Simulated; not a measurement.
# TiSiH3+ (triplet): one geometry, many settings at a displaced geometry (v1)

What do other methods and options give for TiSiH3+ (triplet) at this geometry, and how long do they take?

Computed with an electronic-structure code, Gaussian basis. Level: the settings change from run to run.

21 further runs of the same task are left out: 10 that didn't finish, 11 set aside as unsound or not needed. Runs told in other sessions of the task aren't counted.

## Step 1: The geometry

The geometry is a PBE0/def2-TZVP stationary point (not a proven minimum) with its atoms shifted at random (size 0.040 Å).

5 atoms, charge 1, spin multiplicity 3.

Atoms are counted from 1 here; the program's logs count them from 0.

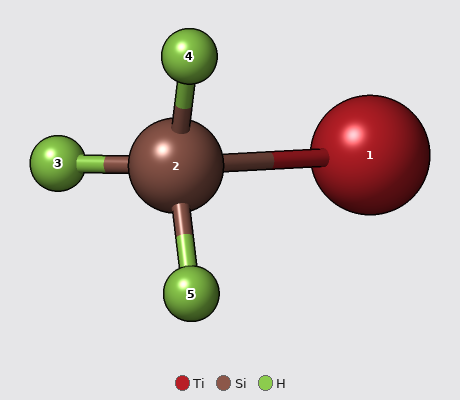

The geometry (titanium red, silicon brown, hydrogen green); atoms are numbered from 1 in the order of the file.

## Step 2: MP2 on UHF/6-31G

The input, in.yaml:

```yaml
crystal:
  periodic: [false, false, false]
  atoms:
    - {symbol: Ti, position_ang: [-1.044453, 0.024767, 0.034586]}
    - {symbol: Si, position_ang: [1.566312, -0.039513, -0.048129]}
    - {symbol: H, position_ang: [2.042370, -1.404115, -0.096408]}
    - {symbol: H, position_ang: [2.012133, 0.661636, 1.148875]}
    - {symbol: H, position_ang: [1.902386, 0.667317, -1.353899]}
basis:
  gaussian: {orbitals: 6-31G}
total_charge: 1
magnetization: {spin_polarized: true, initial_magnetization: 2}
hamiltonian: {pseudopotentials: {relativity: none}}
correlation: {method: mp2, electrons: valence}
```

Run with:

```
> dft run in.yaml --threads 1 --pin off --events-out ev --progress --plain --max-ram 2393MiB
```

What it wrote:

```text
Functional definition: HF
  name "HF"
  cite "Fock, Z. Phys. 61, 126 (1930) doi:10.1007/BF01340294"
  parent pbe
  exchange = exact_x
  correlation = 0
640 factors; integrals over basis functions are off by at most 1.8e-4 eV
mean field evaluation 1: about -30977.1657 eV, gradient 2.5e1 eV
mean field evaluation 2: about -30977.1722 eV, gradient 2.5e1 eV
mean field evaluation 4: about -30984.3227 eV, gradient 4.3e0 eV
mean field evaluation 8: about -30985.4454 eV, gradient 1.2e0 eV
mean field evaluation 16: about -30985.9378 eV, gradient 7.2e-2 eV
mean field evaluation 32: about -30985.9379 eV, gradient 7.2e-3 eV
mean field evaluation 64: about -30985.9640 eV, gradient 3.1e-2 eV
mean field evaluation 96: about -30985.9462 eV, gradient 1.1e-1 eV
mean field evaluation 128: about -30985.9342 eV, gradient 1.2e-1 eV
mean field evaluation 160: about -30985.9325 eV, gradient 6.0e-2 eV
mean field evaluation 192: about -30985.4757 eV, gradient 3.9e0 eV
mean field evaluation 224: about -30985.9348 eV, gradient 5.8e-2 eV
mean field evaluation 256: about -30985.9343 eV, gradient 2.3e-1 eV
mean field evaluation 288: about -30985.7371 eV, gradient 1.0e0 eV
mean field evaluation 320: about -30985.9405 eV, gradient 1.1e-1 eV
mean field -30985.96496878 eV, -1138.7132095611 hartree, gradient 2.6e-8 eV, S^2 2.024107; 15 other end points of the search recorded, 0 dependent functions left out
10 core orbitals not correlated: weight in the atoms' cores, before any rotation towards them, 1.000 or more for the frozen orbitals, at most 0.000 for the correlated occupied ones
reference -30985.96496878 eV, -1138.7132095611 hartree; 10, 8 occupied and 28, 30 virtual orbitals, 640 factors
second order -5.22065477 eV of doubles, -0.00000000 eV of singles
Total energy: -30991.18562354 eV, -1138.9050650851 hartree
```

Run time: 11 s. Hardware: 1 thread of Intel Xeon 6975P-C, shared host.

From the report: ⟨S²⟩ of the determinant 2.024 (pure triplet: 2.00).

## Step 3: MP2 on UHF/def2-SVP

Changes to in.yaml since step 2:

```diff
@@ -9,6 +9,5 @@
 basis:
-  gaussian: {orbitals: 6-31G}
+  gaussian: {orbitals: def2-SVP}
 total_charge: 1
 magnetization: {spin_polarized: true, initial_magnetization: 2}
-hamiltonian: {pseudopotentials: {relativity: none}}
-correlation: {method: mp2, electrons: valence}
+correlation: {method: mp2, electrons: outside_noble_gas}
```

The command is unchanged.

What it wrote (excerpt; [...] marks lines left out):

```text
Functional definition: HF
  name "HF"
  cite "Fock, Z. Phys. 61, 126 (1930) doi:10.1007/BF01340294"
  parent pbe
[...]
671 factors; integrals over basis functions are off by at most 1.1e-3 eV
[...]
mean field -30983.98544294 eV, -1138.6404633285 hartree, gradient 3.0e-6 eV, S^2 2.024309; 15 other end points of the search recorded, 0 dependent functions left out
14 core orbitals not correlated: weight in the atoms' cores, before any rotation towards them, 0.999 or more for the frozen orbitals, at most 0.000 for the correlated occupied ones
reference -30983.98544294 eV, -1138.6404633285 hartree; 6, 4 occupied and 44, 46 virtual orbitals, 671 factors
second order -3.49333672 eV of doubles, -0.00000000 eV of singles
Total energy: -30987.47877967 eV, -1138.7688410852 hartree
```

Run time: 14 s. Hardware: 1 thread of Intel Xeon 6975P-C, shared host.

From the report: ⟨S²⟩ of the determinant 2.024 (pure triplet: 2.00).

## Step 4: CCSD(T) on UHF/def2-SVP

Changes to in.yaml since step 3:

```diff
@@ -12,2 +12,4 @@
 magnetization: {spin_polarized: true, initial_magnetization: 2}
-correlation: {method: mp2, electrons: outside_noble_gas}
+hamiltonian: {pseudopotentials: {relativity: none}}
+correlation: {method: ccsd_t, electrons: outside_noble_gas}
+output: {forces: true}
```

Launched as before.

What it wrote (excerpt; [...] marks lines left out):

```text
Functional definition: HF
  name "HF"
  cite "Fock, Z. Phys. 61, 126 (1930) doi:10.1007/BF01340294"
  parent pbe
[...]
671 factors; integrals over basis functions are off by at most 1.1e-3 eV
[...]
mean field -30983.98544294 eV, -1138.6404633285 hartree, gradient 3.0e-6 eV, S^2 2.024309; 20 other end points of the search recorded, 0 dependent functions left out
determinant -30983.98544294 eV, -1138.6404633285 hartree, with singles and doubles -30988.36610543 eV, -1138.8014497057 hartree
determinant -30983.95978535 eV, -1138.6395204293 hartree, with singles and doubles -30988.33492011 eV, -1138.8003036661 hartree
determinant -30983.94902244 eV, -1138.6391248998 hartree, with singles and doubles -30988.32519138 eV, -1138.7999461421 hartree
determinant -30983.94431071 eV, -1138.6389517469 hartree, with singles and doubles -30988.31960304 eV, -1138.7997407744 hartree
[...]
reference -30983.98544294 eV, -1138.6404633285 hartree; 6, 4 occupied and 44, 46 virtual orbitals, 671 factors
second order -3.49333672 eV of doubles, -0.00000000 eV of singles
cycle   1  -4.38734312 eV  change   -3.3e-6 eV  update   7.0e-6
[...]
cycle  24  -4.38734863 eV  change  -3.9e-10 eV  update   6.1e-9
perturbative correction -0.11752034 eV, -0.0043187928 hartree
[...]
Total energy: -30988.49031191 eV, -1138.8060142095 hartree
Atom 0 at    -1.044453     0.024767     0.034586 Å, force    -0.696905    -0.021696     0.017055 eV/Å
Atom 1 at     1.566312    -0.039513    -0.048129 Å, force     0.065319     0.591503    -0.993758 eV/Å
Atom 2 at     2.042370    -1.404115    -0.096408 Å, force     0.289671    -0.719905     0.022845 eV/Å
Atom 3 at     2.012133     0.661636     1.148875 Å, force     0.337394     0.321694     0.359121 eV/Å
Atom 4 at     1.902386     0.667317    -1.353899 Å, force     0.004521    -0.171596     0.594737 eV/Å
Dipole moment:    -1.567831     0.044768     0.065507 e Å
```

It took 82 s on 1 thread of Intel Xeon 6975P-C, shared host; peak memory 0.3 GiB.

From the report: ⟨S²⟩ of the determinant 2.024 (pure triplet: 2.00); correlation -4.5049 eV; T1 0.026; largest double amplitude 0.06.

## Step 5: BCCD on ROHF/def2-SVP

Changes to in.yaml since step 4:

```diff
@@ -11,5 +11,4 @@
 total_charge: 1
-magnetization: {spin_polarized: true, initial_magnetization: 2}
-hamiltonian: {pseudopotentials: {relativity: none}}
-correlation: {method: ccsd_t, electrons: outside_noble_gas}
-output: {forces: true}
+magnetization: {spin_polarized: false, initial_magnetization: 2}
+correlation: {method: bccd, electrons: outside_noble_gas, diis_vectors: 2}
+scf: {omitted_lower_state_checks: [cluster_reference]}
```

Launched as before.

What it wrote (excerpt; [...] marks lines left out):

```text
Functional definition: HF
  name "HF"
  cite "Fock, Z. Phys. 61, 126 (1930) doi:10.1007/BF01340294"
  parent pbe
[...]
671 factors; integrals over basis functions are off by at most 1.1e-3 eV
[...]
mean field -30983.89309744 eV, -1138.6370696938 hartree, gradient 1.6e-6 eV, S^2 2.000000; 15 other end points of the search recorded, 0 dependent functions left out
14 core orbitals not correlated: weight in the atoms' cores, before any rotation towards them, 1.000 or more for the frozen orbitals, at most 0.000 for the correlated occupied ones
reference -30983.89309744 eV, -1138.6370696938 hartree; 6, 4 occupied and 44, 46 virtual orbitals, 671 factors
second order -3.51578640 eV of doubles, -0.00473137 eV of singles
cycle   1  -4.15034374 eV  change   -6.3e-1 eV  update   6.7e-2
[...]
cycle  79  -4.40722611 eV  change    2.7e-6 eV  update   7.9e-6
Total energy: -30988.30032354 eV, -1138.7990322659 hartree
Checks for a lower state left out: cluster_reference
```

Wall time 17 s (1 thread of Intel Xeon 6975P-C, shared host).

From the report: correlation -4.4072 eV; largest double amplitude 0.06.

## Step 6: CCSD(T) on ROHF/def2-SVP

Changes to in.yaml since step 5:

```diff
@@ -12,3 +12,4 @@
 magnetization: {spin_polarized: false, initial_magnetization: 2}
-correlation: {method: bccd, electrons: outside_noble_gas, diis_vectors: 2}
-scf: {omitted_lower_state_checks: [cluster_reference]}
+correlation: {method: ccsd_t, electrons: valence}
+accuracy: high
+scf: {lower_state_search: full}
```

Launched as before.

What it wrote (excerpt; [...] marks lines left out):

```text
Functional definition: HF
  name "HF"
  cite "Fock, Z. Phys. 61, 126 (1930) doi:10.1007/BF01340294"
  parent pbe
[...]
1381 factors; integrals over basis functions are off by at most 4.3e-9 eV
[...]
mean field -30983.89312219 eV, -1138.6370706036 hartree, gradient 9.4e-8 eV, S^2 2.000000; 29 other end points of the search recorded, 0 dependent functions left out
[...]
determinant -30983.89312219 eV, -1138.6370706036 hartree, with singles and doubles -30992.50585538 eV, -1138.9535827104 hartree
determinant -30983.86725645 eV, -1138.6361200550 hartree, with singles and doubles -30992.47353645 eV, -1138.9523950113 hartree
determinant -30983.84407604 eV, -1138.6352681907 hartree, with singles and doubles -30992.47275620 eV, -1138.9523663379 hartree
determinant -30983.70443374 eV, -1138.6301364306 hartree, with singles and doubles -30992.41778764 eV, -1138.9503462803 hartree
[...]
determinant -30983.84407604 eV, -1138.6352681907 hartree, with singles and doubles -30992.47767430 eV, -1138.9525470746 hartree
determinant -30983.70443374 eV, -1138.6301364306 hartree, with singles and doubles -30992.42741620 eV, -1138.9507001237 hartree
determinant -30983.70341780 eV, -1138.6300990955 hartree, with singles and doubles -30992.42583059 eV, -1138.9506418533 hartree
10 core orbitals not correlated: weight in the atoms' cores, before any rotation towards them, 1.000 or more for the frozen orbitals, at most 0.000 for the correlated occupied ones
reference -30983.89312219 eV, -1138.6370706036 hartree; 10, 8 occupied and 44, 46 virtual orbitals, 1381 factors
second order -7.27792963 eV of doubles, -0.06535476 eV of singles
cycle   1  -8.61656288 eV  change   -7.0e-7 eV  update   6.0e-6
[...]
cycle 171  -8.61656472 eV  change   2.2e-11 eV  update   2.1e-9
perturbative correction -0.20610636 eV, -0.0075742691 hartree
Total energy: -30992.71579327 eV, -1138.9612977854 hartree
```

Wall time 3.9 min (1 thread of Intel Xeon 6975P-C, shared host); peak memory 0.38 GiB.

From the report: correlation -8.8227 eV; T1 0.020; largest double amplitude 0.07.

## Step 7: All runs side by side

```csv
level,correlated,functions,energy (eV),time
MP2 on UHF/6-31G,valence,48,-30991.1856,11 s
MP2 on UHF/def2-SVP,outside noble gas,64,-30987.4788,14 s
CCSD(T) on UHF/def2-SVP,outside noble gas,64,-30988.4903,82 s
BCCD on ROHF/def2-SVP,outside noble gas,64,-30988.3003,17 s
CCSD(T) on ROHF/def2-SVP,valence,64,-30992.7158,3.9 min
```

## Step 8: Results

```
quantity                              value
    runs                                  5
quickest             MP2 on UHF/6-31G, 11 s
 slowest  CCSD(T) on ROHF/def2-SVP, 3.9 min
```

**Reading.** Total energies in different bases, with other cores or another treatment of relativity can't be set against each other. CCSD(T) on ROHF/def2-SVP took 22 times as long as MP2 on UHF/6-31G; the jobs differ in more than the method.
